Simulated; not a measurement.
## Electronic structure of Cu₃O₂ in real space

The calculation's input:

```
crystal:
  lattice:
    - [-2.05365, 2.05365, 3.47495]
    - [2.05365, -2.05365, 3.47495]
    - [2.05365, 2.05365, -3.47495]
  atoms:
    - { symbol: Cu, position: [0.25, 0.75, 0.5] }
    - { symbol: Cu, position: [0.75, 0.25, 0.5] }
    - { symbol: Cu, position: [0.0, 0.0, 0.0] }
    - { symbol: O, position: [0.0, 0.5, 0.5] }
    - { symbol: O, position: [0.5, 0.0, 0.5] }
basis:
  ecutwfc: 520.0
kpoints:
  mp_grid: { grid: [14, 14, 14] }
hamiltonian:
  xc: pbe
  pseudopotentials: { kind: paw, paw: { folder: soft_1 } }
scf:
  occupations: { method: gaussian, width: 0.15 }
output:
  forces: true
  stress: true
  eigenvalues: true
  write_density: true
  write_potential: true
  elf: true
  volumetric_format: npy
```

Launched as:

```sh
dft run input.yaml --threads 4 --pin off --max-ram 8192MiB --backend cpu --events-out ev --progress --plain --runs-dir out
```

Below, planes, directions and counts refer to the conventional cell (a = 4.11 Å, b = 4.11 Å, c = 6.95 Å, α = 90.00°, β = 90.00°, γ = 90.00°).

Space group I4/mmm; a point of a scan over the structure, not its minimum; a structure from a database of computed crystals, not necessarily the ambient phase; computed pressure about 13 GPa in this cell; computed without spin polarisation; PAW files of the earlier set (soft_1).

All numbers below come from DFT PBE, scalar-relativistic, plane waves, PAW.

In a PAW calculation such maps are meaningful between the atoms, not at the nuclei.

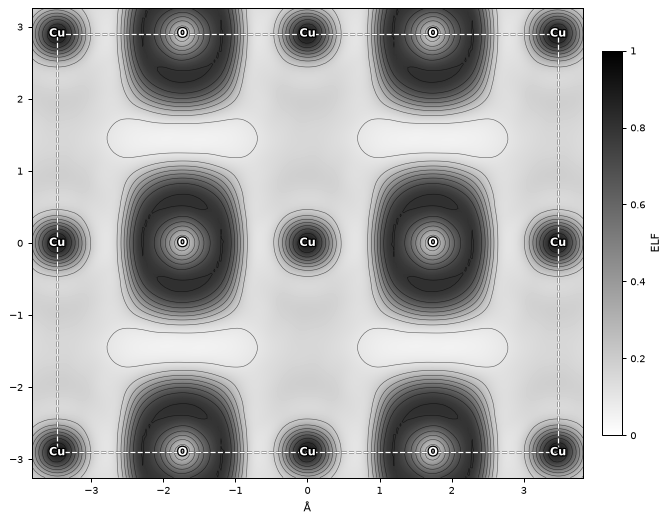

Figure 1. Electron localisation function on the (11̄0) plane of the conventional cell.

Q: What does the map show?

A:
- The section cuts through Cu and O sites.
- Cu–O (1.74 Å): the ELF peaks at about 0.80 in the valence shell of O, 0.6 Å from its nucleus, and is about 0.25 at the midpoint: no localised pair shows between them.
- The features right at Cu lie inside the PAW spheres, where the map follows smoothed inner orbitals and isn't to be read closely.

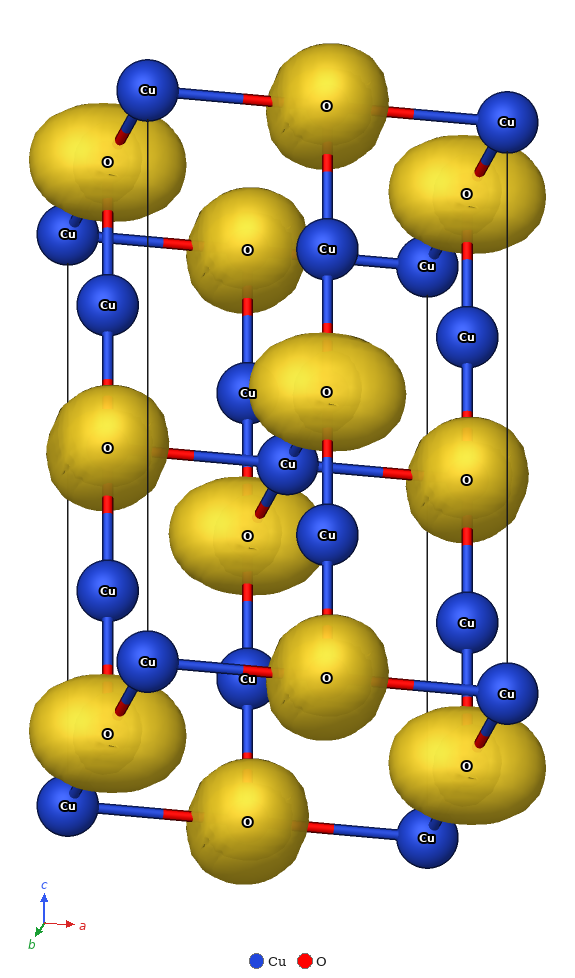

Figure 2. Isosurface of the electron localisation function at 0.75 (yellow), seen at an oblique angle. Only the valence region is drawn (cores and ρ < 0.01 e/Å³ removed). Sticks mark near contacts.

Q: Identify the bonds, lone pairs and shells in this picture.

A: At this value the surface marks out four regions wrapped around O (the valence shell of each), counted in one cell of 10 atoms. Any copies at cell faces, edges or corners count once.

Q: Does the calculation make it a metal, or give it a gap?

A: It is metallic or semimetallic at this level of theory: no gap opens; semilocal functionals without U, or without the true magnetic order, often close the gap of such compounds.

Cost: the PBE single point behind this (5 atoms in its input) took 19 s on 4 threads of Arm Neoverse V2, with a peak memory of 0.8 GiB. The host was shared, so the time is rough. The program was a development build.
